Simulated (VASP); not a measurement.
# The crystal structure of TaFe₂

TaFe₂ in the hexagonal space group P6₃/mmc; a = 4.699 Å and c = 7.730 Å. Cell and atoms were relaxed with PBEsol in VASP.

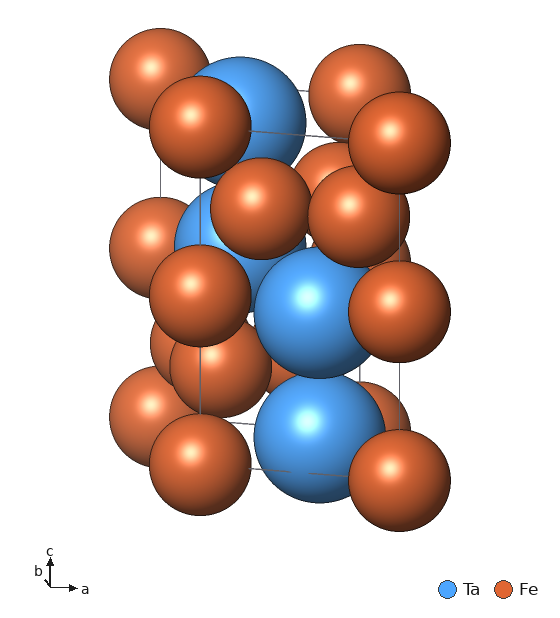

Balls are drawn so that nearest neighbours touch.

Around each Ta lie twelve Fe and four Ta, 2.75–2.90 Å away. Around each Fe lie six Fe and six Ta, at the corners of a distorted icosahedron, 2.29–2.78 Å away.

The conventional cell holds 4 formula units in 147.8 Å³, which makes a density of 13.15 g/cm³.

Measured cost: 12 min on 8 MPI ranks of Intel Xeon Platinum 8259CL at 2.50GHz (Skylake/Cascade Lake), shared host (VASP, cell relaxation, PBEsol, spin-polarised, TaFe2, 12 atoms, k-mesh 5×5×3, cutoff 520 eV).
